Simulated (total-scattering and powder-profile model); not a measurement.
# Distances between atoms in C: the function G(r)

Diamond (C) in the cubic space group Fd3̄m, a = 3.567 Å. The reduced pair distribution function G(r) below was computed from this structure for X-rays, with data up to Q = 18 Å⁻¹.

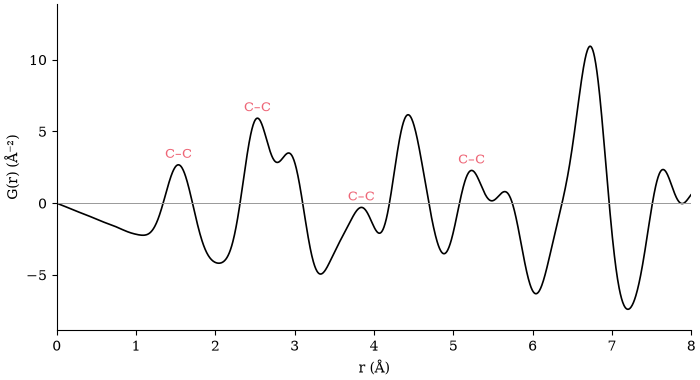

The first peak, at 1.53 Å, comes from C–C pairs: in the structure C has four C neighbours at 1.54 Å. Next come C–C pairs at 2.52 Å. Below the first distance there are no pairs, so G(r) falls along −4πρ₀r, here with ρ₀ = 0.176 atoms/Å³.

| pair | distance (Å) | neighbours per first atom |
| --- | --- | --- |
| C–C | 1.54 | 4 |
| C–C | 2.52 | 12 |
| C–C | 2.96 | 12 |
| C–C | 3.57 | 6 |
| C–C | 3.89 | 12 |
| C–C | 4.37 | 24 |
| C–C | 4.63 | 16 |
